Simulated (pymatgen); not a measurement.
# What a change of the lattice constants does to the lines of Ti₄Ni₄Ge₇

Ti₄Ni₄Ge₇, tetragonal, space group I4/mmm (No. 139), with a = 12.974 Å and c = 5.123 Å (computed by DFT). Kinematic patterns for Cu Kα radiation (1.5418 Å), computed for this cell and for copies with all axes scaled by +0.5 % and +1.0 %.

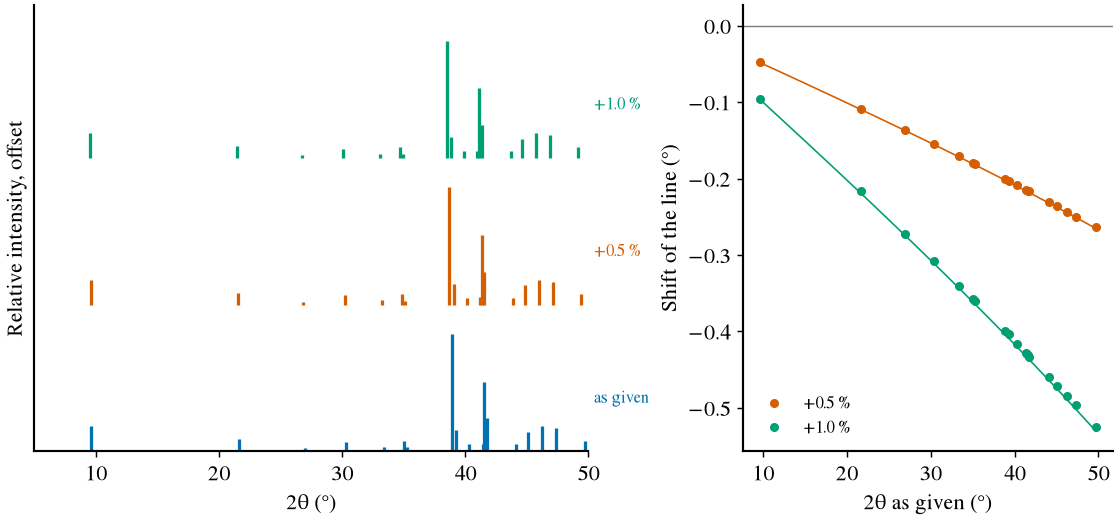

When every axis grows by 1.0 %, (110) at 9.64° moves by −0.10° and (550) at 49.69° by −0.52°. Differentiating Bragg's law gives Δ(2θ) = −2 tan θ · Δd/d (the curves on the right), so the same strain shifts lines at high angles most. That's why lattice constants are best taken from them. The structure is taken as given: this run doesn't tell whether it is the form that the compound takes at room conditions.

What the underlying runs cost (pymatgen, X-ray powder pattern, Ti4Ni4Ge7): 3 runs, 1.2 to 1.4 s each, on 1 thread of Intel Xeon 6975P-C (Granite Rapids), shared host.
